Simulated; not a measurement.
Single-point calculation of Ga2AsP

System: Ga2AsP (P1, 4 atoms in the cell).
Method: DFT PBEsol, scalar-relativistic, plane waves, PAW, no spin polarisation.

The structure derives from a Materials Project entry. It belongs to a series of runs on one base structure; here: all atoms moved at random (sigma 0.1 A a component), cell strained at random (sigma 0.03). Figures and captions count atoms from 1; the log counts them from 0 in places.

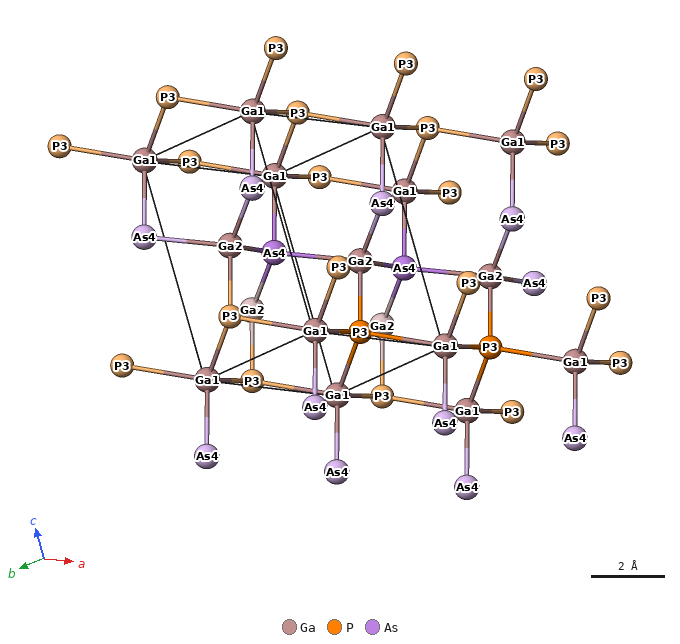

Fig. 1: The structure as given in the input (ball-and-stick view of the cell of the calculation, set on other vectors, repeated 2 × 1 × 1, seen at an oblique angle; neighbours outside the cell are drawn fainter; atoms are numbered from 1 in the order of the input). An atom can appear more than once, as a periodic image. Near neighbours in the periodic cell (some may lie outside the picture): Ga has 1 As at 2.34 Å and 3 P at 2.32 to 2.51 Å; Ga has 3 As at 2.24 to 2.50 Å and 1 P at 2.19 Å; P has 4 Ga at 2.19 to 2.51 Å; As has 4 Ga at 2.24 to 2.50 Å.

Summary:

- outcome: converged
- space group (tolerance 0.01 Å): P1 (1)
- electrons treated: 46
- free energy: −13040.3061 eV
- Fermi energy: 9.050 eV
- gap on the k-point mesh: 0.29 eV
- pressure: 6.94 GPa
- largest force (length of the vector): 2.349 eV/Å
- hardware: 2 threads of Intel Xeon (Granite Rapids), 32 GiB of memory available, shared host
- wall time: 42 s (CPU time 83 s)
- peak memory: 1.6 GiB

Input file:
```yaml
crystal:
  lattice:
    - [1.9496178505, 1.092990113, 6.0750154616]
    - [-1.8781617166, 1.0947531982, 6.0528222927]
    - [0.0372549435, -2.3599656362, 6.0943673557]
  atoms:
    - { symbol: Ga, position: [0.9794969212, 0.9992492692, 1.0230937343] }
    - { symbol: Ga, position: [0.4785539826, 0.5020831894, 0.5204185769] }
    - { symbol: P, position: [0.6359454957, 0.618882966, 0.6056175043] }
    - { symbol: As, position: [0.1560035904, 0.1297845654, 0.1008701746] }
basis:
  ecutwfc: 420
kpoints:
  mp_grid: { grid: [12, 12, 12] }
hamiltonian:
  xc: pbesol
scf:
  occupations: { method: gaussian, width: 0.05 }
output:
  forces: true
  stress: true
  eigenvalues: true
```

Launched with:
```bash
dft run input.yaml --threads 2 --pin off --max-ram 5120MiB --backend cpu --events-out ev --progress --plain --runs-dir out
```

Log:
```
basis.fft_grid_basis auto: the FFT boxes are laid along the combinations [[1, -1, 0], [1, 0, -1], [0, 1, 0]] of the cell's own vectors, 3.828, 3.947 and 6.431 Å long. The dense box has 27×27×45 points. Along the cell's own vectors, as sized, it would have 45×45×45, 2.78 times as many. basis.fft_grid_basis: typed keeps the cell's own vectors: state it where this run's energies or levels are differenced outside the engine with another run's, or held beside a run that keeps those vectors.
Engine: dft, x86_64-unknown-linux-gnu
Pseudopotentials: kind: paw
Pseudopotential: Ga, paw, valence charge 13, recommended cutoff 420 eV (normal), Ga.paw
Pseudopotential: P, paw, valence charge 5, recommended cutoff 420 eV (normal), P.paw
Pseudopotential: As, paw, valence charge 15, recommended cutoff 420 eV (normal), As.paw
Functional definition: PBEsol
  exchange = pbesol_x
  correlation = pbesol_c
Crystal: 4 atoms, lattice volume = 80.293 Å³
Basis set: ecut = 420 eV, 1577 PW (Γ), FFT grids on a1−a2, a1−a3, a2, exchange–correlation on 54×54×90 points (8 copies of the dense FFT grid, shifted against one another)
Bands: 28, of which v1, the nominal top of the filled ones, is band 23 counted from 1 (22 counted from 0)
Symmetry: 1 space group operations
Space group: P1 (ITA 1), of the structure as read, at distance tolerance 4.3e-5 Å
k-points: 868 of 1728 (time reversal used)
Non-local potential: Ga, projectors of the file, l = 0: 2, l = 1: 2, l = 2: 3, l = 3: 1
Non-local potential: P, projectors of the file, l = 0: 2, l = 1: 2, l = 2: 2
Non-local potential: As, projectors of the file, l = 0: 2, l = 1: 2, l = 2: 3, l = 3: 1
PAW form: soft (Blöchl's): semilocal exchange-correlation on the pseudo side does not see the compensation charge
PAW frozen core: Ga, regenerated for the run's functional, and the local potential with it (the file was generated under x = pbe(κ = 0.804, μ = 0.2195149727645171), c = pbe(β = 0.06672455060314922))
PAW frozen core: P, regenerated for the run's functional, and the local potential with it (the file was generated under x = pbe(κ = 0.804, μ = 0.2195149727645171), c = pbe(β = 0.06672455060314922))
PAW frozen core: As, regenerated for the run's functional, and the local potential with it (the file was generated under x = pbe(κ = 0.804, μ = 0.2195149727645171), c = pbe(β = 0.06672455060314922))
PAW one-centre angular grid: Ga, 590 points (default); XC on 64 Gauss nodes
PAW one-centre angular grid: P, 110 points (default); XC on 64 Gauss nodes
PAW one-centre angular grid: As, 590 points (default); XC on 64 Gauss nodes
Initial density: superposition of atomic densities (neutral atoms: chi_scale 0, normalization atom), corrected by the library's trained network
Initial wavefunctions: pseudopotential atomic-orbital guess
Functional: x = pbesol(κ = 0.804, μ = 0.12345679012345678), c = pbesol(β = 0.046)
SCF iter   1: F=—  HF=-13040.312961 eV  |F-HF|=—  |Δ(HF+E_count)|=         —  Δρ=4.20e-3  dr2=2.11e-2  ethr=1.77e-3  ⟨swp⟩=6.6  Hψ=117349  notcnv=0
preconditioner: auto → Resta (q_TF=auto, 2.486 Å⁻¹)  ε∞=4.0  [insulator: Δε(μ)=0.241 eV  Ē_g=14.451 eV  σ=0.050 eV  W_gap=1.00  n_scr=22 (ndim 8)  ℏωp=24.9 eV  f_vac=0.026  D(μ)=0.00/eV (n_scr^D=0)  ε∞_Penn≈4.0]
SCF iter   2: F=—  HF=-13040.306896 eV  |F-HF|=—  |Δ(HF+E_count)|=   6.07e-3  Δρ=1.72e-3  dr2=4.01e-3  ethr=4.59e-5  ⟨swp⟩=2.9  Hψ=50220  notcnv=0  defer=100
SCF iter   3: F=—  HF=-13040.306177 eV  |F-HF|=—  |Δ(HF+E_count)|=   7.19e-4  Δρ=6.52e-4  dr2=4.44e-4  ethr=8.72e-6  ⟨swp⟩=2.0  Hψ=29635  notcnv=0  defer=100
SCF iter   4: F=—  HF=-13040.306107 eV  |F-HF|=—  |Δ(HF+E_count)|=   7.00e-5  Δρ=2.97e-4  dr2=9.17e-5  ethr=9.66e-7  ⟨swp⟩=2.0  Hψ=38197  notcnv=0  defer=100
SCF iter   5: F=—  HF=-13040.306125 eV  |F-HF|=—  |Δ(HF+E_count)|=   1.87e-5  Δρ=8.13e-5  dr2=6.39e-6  ethr=1.99e-7  ⟨swp⟩=2.0  Hψ=39103  notcnv=0  defer=104
SCF iter   6: F=—  HF=-13040.306131 eV  |F-HF|=—  |Δ(HF+E_count)|=   5.31e-6  Δρ=2.52e-5  dr2=4.55e-7  ethr=1.39e-8  ⟨swp⟩=2.0  Hψ=43503  notcnv=0  defer=111
SCF iter   7: F=-13040.306131 eV  HF=-13040.306131 eV  |F-HF|=2.77e-8  |Δ(HF+E_count)|=   4.25e-7  Δρ=9.33e-6  dr2=5.80e-8  ethr=2.17e-10  ⟨swp⟩=10.0  Hψ=133317  notcnv=0
SCF 1 converged in 7 iterations: F = -13040.306131 eV  dr2 = 5.80e-8
  greatest PAW one-centre occupation: 0.999 electrons in one spin orbital (limit 2), on the As atom at site 3 (counted from 0), in its partial waves of l = 2
```

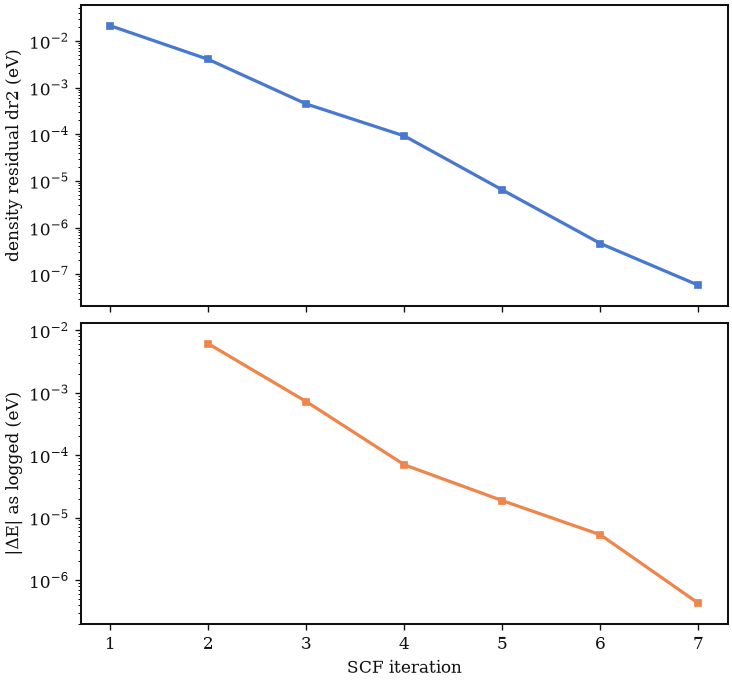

Fig. 2: Convergence of the self-consistent field: density residual dr2 and size of the energy change against the SCF iteration. The residual falls at every step.

```
SCF converged after 7 iterations
Free energy (F): -13040.306131 eV
Harris-Foulkes:  -13040.306131 eV  (|F-HF|=2.77e-8)
Internal energy: -13040.306131 eV  (E = F + TS)
E sigma→0 (E₀):  -13040.306131 eV
Fermi energy:    9.049701 eV
--- Per-component energies (eV) ---
  E_band       = -348.536906
  E_kinetic    = 409.789031
  E_local      = -6291.506758  (includes V_loc(G=0)·N_el)
  E_nonlocal   = 217.496831
  E_hartree    = 3086.099487
  E_xc         = -279.220777
  E_vxc        = -259.408136  (∫ρ·V_xc dr)
  E_paw        = -6245.141530  (= ΣΔE_a)
  E_vpaw       = -597.097799  (= ΣTr[D̂ρ^β])
  E_aug_tail   = -0.000225  (compensation charges beyond the density's cutoff)
  E_ewald      = -3940.560670
  E_core_change = 2.738480  (= ΣΔE_core)
  E_smearing   = -0.000000  (= −TS)
  E_closure    = -0.000000  (closes the sum)
  Σ components = -13040.306131   (vs F -13040.306131, Δ=0.00e0)
--- Forces (eV/Å), atoms counted from 1 ---
  atom   1  Ga     0.35785738     0.92583161    -1.09658634
  atom   2  Ga     0.64735220     1.86752808    -0.46459543
  atom   3  P     -0.32466467    -0.87542161     2.15512846
  atom   4  As    -0.68054620    -1.91794208    -0.59393854
  max |Σ_I F_I| component: 8.15e-6 eV/Å
--- Stress (GPa, compression-positive) ---
        1.543878      -1.642691       0.615163
       -1.642691       5.422117       3.270453
        0.615163       3.270454      13.862542
  P = ⅓ Tr σ = 6.9428 GPa (69.428 kbar)
--- Band table (eV; the first three rows and the last of 868) ---
  k-point 0: bands = ["-26.8487", "-26.8369", "-26.8170", "-26.8030", "-26.7998", "-6.7158", "-6.5962", "-6.5481", "-6.4679", "-6.4615", "-6.3487", "-6.2815", "-6.2540", "-6.2041", "-6.1994", "-4.7736", "-2.1690", "1.2572", "6.3734", "7.5300", "7.8568", "8.3760", "8.9055", "9.4746", "9.8892", "11.9437", "12.1038", "12.4696"]
  k-point 1: bands = ["-26.8486", "-26.8369", "-26.8169", "-26.8031", "-26.7998", "-6.7135", "-6.6007", "-6.5445", "-6.4690", "-6.4617", "-6.3459", "-6.2841", "-6.2521", "-6.2039", "-6.2004", "-4.6959", "-2.1210", "1.3017", "5.8060", "7.1260", "7.4068", "8.1991", "8.6605", "10.0246", "10.6301", "12.0525", "12.2988", "12.6410"]
  k-point 2: bands = ["-26.8486", "-26.8369", "-26.8167", "-26.8031", "-26.7998", "-6.7080", "-6.6116", "-6.5352", "-6.4721", "-6.4622", "-6.3394", "-6.2899", "-6.2475", "-6.2039", "-6.2023", "-4.4664", "-1.9875", "1.4055", "4.8006", "5.8908", "7.1254", "7.7118", "8.1452", "10.9408", "11.5614", "12.1070", "12.7866", "13.0748"]
  k-point 867: bands = ["-26.8487", "-26.8369", "-26.8170", "-26.8030", "-26.7998", "-6.7145", "-6.5914", "-6.5464", "-6.4663", "-6.4595", "-6.3595", "-6.2842", "-6.2563", "-6.2049", "-6.2004", "-4.2644", "-3.3534", "4.1516", "4.5562", "6.7913", "7.2245", "7.9067", "8.1691", "9.8330", "10.2300", "12.6556", "12.8129", "13.2673"]
```

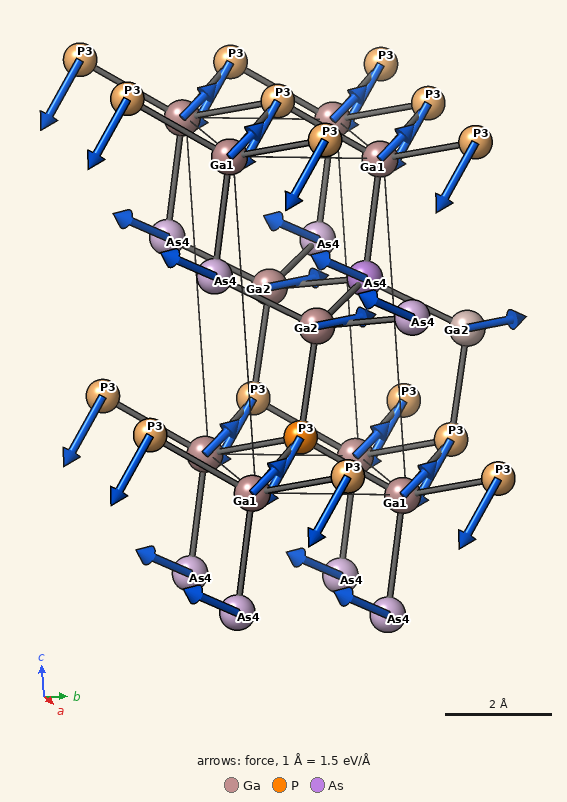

Fig. 3: Forces on the atoms as blue arrows (ball-and-stick view of the cell of the calculation, set on other vectors, seen slightly off an axis; neighbours outside the cell are drawn fainter; atoms are numbered from 1 in the order of the input). The largest act on P3 (2.35 eV/Å); As4 (2.12 eV/Å); Ga2 (2.03 eV/Å); Ga1 (1.48 eV/Å). The geometry is not a stationary point of this energy.

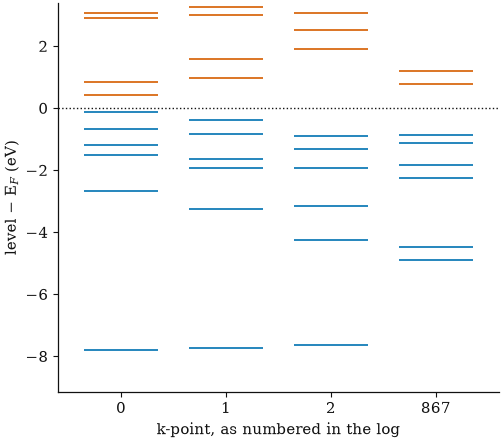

Fig. 4: Kohn–Sham levels near the Fermi level (dotted) at the few k-points that the log prints; levels within 0.02 eV of each other stand side by side. Among these points the highest filled and lowest empty levels are 0.57 eV apart; the gap on the full mesh, 0.29 eV, has an edge at a point that isn't printed.
